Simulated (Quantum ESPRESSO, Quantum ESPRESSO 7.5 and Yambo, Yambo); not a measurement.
## Diamond (Fd-3m, 2 atoms a cell): one start, several treatments of the self-energy

How much does the gap of Diamond (Fd-3m, 2 atoms a cell) depend on the approximation to the self-energy?

Method: PBE and many-body steps on it, plane waves, in Quantum ESPRESSO 7.5 and Yambo 5.3.0.

**The experiments to reproduce.**

- Gap 5.47 eV: experimental band gap used as input; bulk crystal (quoted in “Enhanced Electron Emission Performance and Air‐Surface Stability in ScO‐Terminated Diamond for Thermionic Energy Converters”, 2024, pmc:11600692).

- Gap 5.5 eV: band gap, experimental literature value; bulk crystal (quoted in “Fermi level pinning by defects can explain the large reported carbon 1s binding energy variations in diamond”, 2019, arxiv:1902.02958).

## Step 1: Starting point

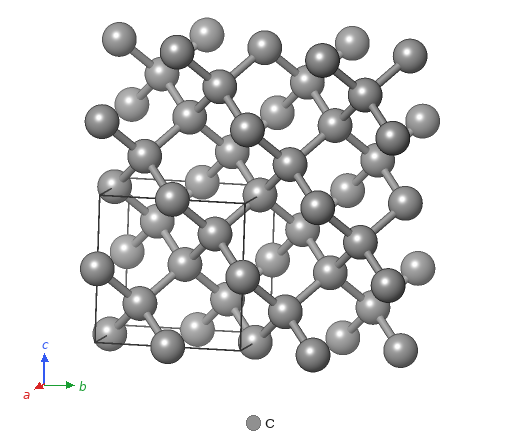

The starting structure, seen slightly off an axis (carbon grey). 1×2×2 cells are drawn. This picture shows the conventional cell, with its axes. Some periodic images of atoms are drawn too.

The cell and positions come from the Crystallography Open Database and are kept as given unless a step says otherwise.

## Step 2: Empty states on the mesh, 8×8×8 mesh, 76 bands

This step: Quantum ESPRESSO 7.5; DFT, PBE, plane waves, norm-conserving pseudopotentials.

The sums over transitions need many empty states on a uniform mesh; this step solves for them.

Contents of pw.in:

```
&control
  calculation = 'nscf'
  prefix = 'x'
  outdir = 'o'
  pseudo_dir = 'pseudo'
/
&system
  ibrav = 0
  nat = 2
  ntyp = 1
  ecutwfc = 74.0
  nbnd = 76
  force_symmorphic = .true.
/
&electrons
  conv_thr = 1e-9
  electron_maxstep = 80
  diago_full_acc = .true.
  diago_thr_init = 5e-6
/
ATOMIC_SPECIES
  C 12.011 C.upf
CELL_PARAMETERS angstrom
  -0.0000000000 1.7833700000 1.7833700000
  1.7833700000 -0.0000000000 1.7833700000
  1.7833700000 1.7833700000 0.0000000000
ATOMIC_POSITIONS crystal
  C 0.0000000000 0.0000000000 0.0000000000
  C 0.2500000000 0.2500000000 0.2500000000
K_POINTS automatic
  8 8 8 0 0 0
```

Launch:

```sh
> OMP_NUM_THREADS=1 mpirun -n 4 pw.x -nk 4 -in pw.in > pw.out
```

What it wrote:

```text
Program PWSCF v.7.5 starts

     This program is part of the open-source Quantum ESPRESSO suite
     for quantum simulation of materials; please cite
         "P. Giannozzi et al., J. Phys.:Condens. Matter 21 395502 (2009);
         "P. Giannozzi et al., J. Phys.:Condens. Matter 29 465901 (2017);
         "P. Giannozzi et al., J. Chem. Phys. 152 154105 (2020);
     in publications or presentations arising from this work. More details at

     Atomic positions and unit cell read from directory:
     o/x.save/

     Message from routine setup:
[...]
k = 0.1768 0.1768-0.1768 (   821 PWs)   bands (ev):

[...]
153.7126 153.7126 156.2683 156.2683 163.3124 168.7757 168.7757 169.8725
   171.5678 176.8228 176.8228 185.1607 188.4927 188.4927 195.3741 195.3741
   195.8133 196.6030 196.6030 197.0763

          k = 0.2652 0.2652-0.2652 (   820 PWs)   bands (ev):

     [... further k-points ...]

     highest occupied, lowest unoccupied level (ev):    13.3585   17.5486

     XML data file, pseudopotentials, collected wavefunctions

=------------------------------------------------------------------------------=
   JOB DONE.
=------------------------------------------------------------------------------=
```

The job ended after 4.2 s (4 MPI ranks of Arm Neoverse V1, shared host; peak memory 0.18 GiB; 17 s of CPU time).

Numbers from this step:

```yaml
gap: 4.190 eV
k_of_the_valence_top: 0, 0, 0
k_of_the_conduction_bottom: 0, 0.375, 0.375
least_direct_gap: 5.626 eV
k_points_computed: 29
lowest_point_of_the_top_converged_band_above_the_valence_top: 175.9299 eV
```

On this mesh the gap is 4.190 eV.

The density comes from a self-consistent run that is not shown.

## Step 3: Conversion and set-up

This step: Yambo 5.3.0; conversion and set-up on PBE, plane waves, norm-conserving pseudopotentials.

The states are converted to the many-body program's format and the q mesh is built.

Launch:

```sh
> (cd o/x.save; p2y > p2y.log; mv SAVE ../..); yambo > setup.log
```

What it wrote:

```text
 Yambo, version 5.3.0

 [02] CORE Variables Setup
 =========================

  [02.01] Unit cells
  ==================

  Cell kind             :  FCC
  Atoms in the cell     :  C
  number of C  atoms    :  2

  List of atomic masses
  Mass of C     :  12.01100

  List of atomic coordinates    : [cc]
  C1       :  0.000000  0.000000  0.000000  order 1
  C2       :  1.685040  1.685040  1.685040  order 2

  Alat factors          :  3.370081  3.370081  3.370081 [a.u.]
  Direct lattice volume :  76.55102 [a.u.]
  Direct lattice vectors:  A[ 1 ]  A[ 2 ]  A[ 3 ]
[...]
Q [ 1]         [rlu]:  0.000000  0.000000  0.000000
 Q [ 2]         [rlu]: -0.21107E-16 -0.21107E-16  0.12500
 Q [ 3]         [rlu]:  0.24465E-17  0.24465E-17  0.25000
[...]
Q [ 8]         [rlu]:  0.24465E-17  0.12500      0.37500
 Q [ 9]         [rlu]:  0.26352E-18  0.12500      0.50000
 Q [10]         [rlu]:  0.84430E-16  0.12500     -0.37500
     [... 17 further rows ...]
 Q [28]         [rlu]:  0.125000 -0.500000 -0.375000
 Q [29]         [rlu]:  0.250000 -0.500000 -0.250000

  [03.01] X indexes
  =================

   [03.01.01] Sigma indexes
   ========================

 [06] Game Over & Game summary
```

## Step 4: G0W0, Godby-Needs plasmon pole

Now the one-shot GW correction: screening in the RPA, then the self-energy of the levels asked for.

This step: G0W0 on PBE, plane waves, norm-conserving pseudopotentials.

Contents of gw2.in:

```
HF_and_locXC
gw0
dyson
ppa
em1d
rim_cut
RandQpts= 1000000
RandGvec= 1 RL
EXXRLvcs= 74 Ry
VXCRLvcs= 296 Ry
Chimod= "HARTREE"
% BndsRnXp
 1 | 33 |
%
NGsBlkXp= 10.5 Ry
% LongDrXp
 1 | 1 | 1 |
%
% GbndRnge
 1 | 33 |
%
DysSolver= "n"
ExtendOut
PPAPntXp= 27.21138 eV
% QPkrange
 1 | 1 | 3 | 6 |
 18 | 18 | 3 | 6 |
%
```

Launch:

```sh
> OMP_NUM_THREADS=1 mpirun -n 4 yambo -F gw2.in -J gw2 -C gw2 > gw2.log
```

What it wrote:

```text
 Yambo, version 5.3.0

 [02] CORE Variables Setup
 =========================

  [... cell, symmetries and grids as in the set-up ...]

  [02.05] Energies & Occupations
  ==============================

  [X] === General ===
  [X] Electronic Temperature                        :  0.000000  0.000000 [eV K]
  [X] Bosonic    Temperature                        :  0.000000  0.000000 [eV K]
  [X] Finite Temperature mode                       : no
  [X] El. density                                   :  0.70524E+24 [cm-3]
  [X] Fermi Level                                   :  13.35851 [eV]

  [X] === Gaps and Widths ===
  [X] Conduction Band Min                           :  4.190041 [eV]
  [X] Valence Band Max                              :  0.000000 [eV]
  [X] Filled Bands                                  :   4
  [X] Empty Bands                                   :    5   76
  [X] Direct Gap                                    :  5.625541 [eV]
  [X] Direct Gap localized at k                     :  1
  [X] Indirect Gap                                  :  4.190041 [eV]
  [X] Indirect Gap between kpts                     :   1  18
  [X] Last valence band width                       :  8.331933 [eV]
  [X] 1st conduction band width                     :  6.494492 [eV]

 [03] Transferred momenta grid and indexing
 ==========================================

 IBZ Q-points                                      :  29
 BZ  Q-points                                      :   512

 K/Q-points units:
 rlu = crystal or reduced units; cc = cartesian coordinates; iku = interal k-units

 Q [ 1]         [rlu]:  0.000000  0.000000  0.000000
 Q [ 2]         [rlu]: -0.21107E-16 -0.21107E-16  0.12500
 Q [ 3]         [rlu]:  0.24465E-17  0.24465E-17  0.25000
 Q [ 4]         [rlu]: -0.17551E-17 -0.17551E-17  0.37500
 Q [ 5]         [rlu]:  0.84430E-16  0.84430E-16 -0.50000
 Q [ 6]         [rlu]: -0.73783E-17  0.12500      0.12500
 Q [ 7]         [rlu]: -0.62203E-17  0.12500      0.25000
 Q [ 8]         [rlu]:  0.24465E-17  0.12500      0.37500
 Q [ 9]         [rlu]:  0.26352E-18  0.12500      0.50000
 Q [10]         [rlu]:  0.84430E-16  0.12500     -0.37500
     [... 17 further rows ...]
 Q [28]         [rlu]:  0.125000 -0.500000 -0.375000
 Q [29]         [rlu]:  0.250000 -0.500000 -0.250000

 [04] Coloumb potential Random Integration (RIM)
 ===============================================

  [04.01] RIM initialization
  ==========================

  * Diagonal components only detected *

  8 x (sBL volume)        :  0.050630 [a.u.]
  sBZ random points       :  1000000
  Points outside the sBZ  :   7999624
  RL volume               :  3.240325 [a.u.]
  Integrated volume       :  3.240478 [a.u.]

  [04.02] RIM integrals
  =====================

  Gamma point sphere radius             :  0.067105 [a.u.]
  Points outside the sphere             :   799635
  [Int_sBZ(q=0) 1/q^2]*(Vol_sBZ)^(-1/3) =:  7.763403
                                 should be <:  7.795600

  Summary of Coulomb integrals for non-metallic bands |Q|[au] RIM/Bare

  Q [1] 0.100000E-4 0.995870 * Q [2] 0.201827 1.065375
  Q [6] 0.233050 1.063960 * Q [12] 0.329583 1.025361
  Q [7] 0.386470 1.019334 * Q [3] 0.403655 1.016906
  Q [13] 0.466100 1.013461 * Q [11] 0.507921 1.010271
  Q [22] 0.521116 1.010384 * Q [8] 0.570854 1.008637
  Q [4] 0.605482 1.007625 * Q [14] 0.605482 1.007811
[...]
Q [27] 0.840275 1.003715 * Q [24] 0.871994 1.003414
  Q [26] 0.895046 1.003562 * Q [21] 0.932201 1.003087
  Q [28] 0.960891 1.002912 * Q [20] 0.988748 1.002677
  Q [29] 1.042232 1.002479

 [WARNING] [Xp] User bands 1-33 break level degeneracy

 [05] Dipoles
 ============

  [05.01] Setup: observables and procedures
  =========================================

 [06] Dynamic Dielectric Matrix (PPA)
 ====================================

 [WR./gw2//ndb.pp]---------------------------------------------------------------
  Brillouin Zone Q/K grids (IBZ/BZ)                :    29   512    29   512
  RL vectors                                       :  1211 [WF]
  Coulomb cutoff potential                         : none
  Electronic Temperature                           :  0.000000 [K]
  Bosonic    Temperature                           :  0.000000 [K]
  PPA    diel. fun.  energies                      : Perdew, Burke & Ernzerhof(X)+Perdew, Burke & Ernzerhof(C)
  wavefunctions                                    : Perdew, Burke & Ernzerhof(X)+Perdew, Burke & Ernzerhof(C)
  Global Gauge                                     : length
  X matrix size                                    :   59
  X band range                                     :    1   33
  X e/h energy range                               : -1.000000 -1.000000 [eV]
  X Time ordering                                  : R
  X Hxc Kernel                                     : HARTREE
  X Drude frequency                                :  0.000000  0.000000
  X poles                                          :  100.0000 [o/o]
  RL vectors in the sum                            :  1211
  [r,Vnl] included                                 : yes
  Field direction                                  :  0.577350E-5  0.577350E-5  0.577350E-5
  BZ energy Double Grid                            : no
  BZ energy DbGd points                            : 0
  BZ Q point size factor                           : -1.000000
  X Optical Averaged directions                    : none

 [07] Local Exchange-Correlation + Non-Local Fock
 ================================================

 [VXC] Plane waves :   6615
 [EXS] Plane waves :   893

 QP @ state[ 1 ] K range:  1  1
 QP @ state[ 1 ] b range:   3   6
 QP @ state[ 2 ] K range:  18  18
 QP @ state[ 2 ] b range:   3   6

 [xc] Functional : Perdew, Burke & Ernzerhof(X)+Perdew, Burke & Ernzerhof(C)
 [xc] LIBXC used to calculate xc functional
  PP Number of Atomic Species                      :  1
  NLCC RL compoments                               :   6615
  PP Number of Atomic Species                      :  1
  NLCC RL compoments                               :   6615

 [xc] E_xc :  -3.558532 [Ha]
      E_xc :  -7.117063 [Ry]

  Local XC kind (lXC) : Perdew, Burke & Ernzerhof(X)+Perdew, Burke & Ernzerhof(C)
  Non-Local XC kind (nlXC) : Hartree-Fock

  Corrections @ K [1] :  [eV]
 <3|nlXC|3> = -19.19680 -0.96837E-17 <3|lXC|3> = -16.96249  0.94408E-16
 <4|nlXC|4> = -19.19680  0.12451E-16 <4|lXC|4> = -16.96249  0.000000
 <5|nlXC|5> = -9.589921 -0.60631E-17 <5|lXC|5> = -15.64309  0.56645E-15
 <6|nlXC|6> = -9.589921  0.42564E-18 <6|lXC|6> = -15.64309 -0.11801E-16

  Corrections @ K [18] :  [eV]
 <3|nlXC|3> = -20.40508  0.50683E-17 <3|lXC|3> = -15.96855  0.16521E-15
 <4|nlXC|4> = -20.40512  0.73321E-17 <4|lXC|4> = -15.96855 -0.47204E-16
 <5|nlXC|5> = -8.709005  0.24042E-17 <5|lXC|5> = -14.09411 -0.18882E-15
 <6|nlXC|6> = -7.330674  0.32757E-17 <6|lXC|6> = -13.23823  0.18882E-15

 [08] Dyson equation: Newton solver
 ==================================

  [08.01] G0W0 (W PPA)
  ====================

  [  GW  ] Bands range     :    1   33
  [GW/PPA] G damping       :  0.100000 [eV]

  QP @ state[ 1 ] K range:  1  1
  QP @ state[ 1 ] b range:   3   6
  QP @ state[ 2 ] K range:  18  18
  QP @ state[ 2 ] b range:   3   6

   Sc/G bands                                       :    1   33
   Sc/G damping                                     :  0.100000 ev
   Sc bands terminator                              : no
   Sx RL components                                 :   893

   QP @ state[ 1 ] K range                          :  1  1
   QP @ state[ 1 ] b range                          :   3   6
   QP @ state[ 2 ] K range                          :  18  18
   QP @ state[ 2 ] b range                          :   3   6
   GF energies kind                                 : Perdew, Burke & Ernzerhof(X)+Perdew, Burke & Ernzerhof(C)
   GF WF`s kind                                     : Perdew, Burke & Ernzerhof(X)+Perdew, Burke & Ernzerhof(C)
   Xs energies kind                                 : Perdew, Burke & Ernzerhof(X)+Perdew, Burke & Ernzerhof(C)
   Xs WF`s kind                                     : Perdew, Burke & Ernzerhof(X)+Perdew, Burke & Ernzerhof(C)

 [11] Game Over & Game summary
```

Numbers from this step:

```
G0W0 gap on the points computed              : 5.393 eV
starting gap on the mesh                     : 4.190 eV
k of the valence top                         : 0, 0, 0
k of the conduction bottom                   : 0, 0.375, 0.375
least direct G0W0 gap on the computed points : 7.358 eV
Z at the valence top                         : 0.8331
Z at the conduction bottom                   : 0.8428
```

The gap on the mesh goes from 4.19 eV to 5.39 eV, a correction of +1.20 eV.

(Part 1 of 2 ends here.)

[Paths, hosts, dates, memory and timing lines, banners, echoed tables and standing remarks are left out of the program output.]

[Logs are printed without paths, hosts, clocks, repeated set-up lines and the standing remarks that a program may print on its own settings, such as how far it seeks lower states.]

[Runs of the session that timed out or met a known fault of the program may be left out.]

[Hosts, paths, dates, database ids (printed as entryN), source tags and the programs' standing remarks are cut or masked in the printed files.]
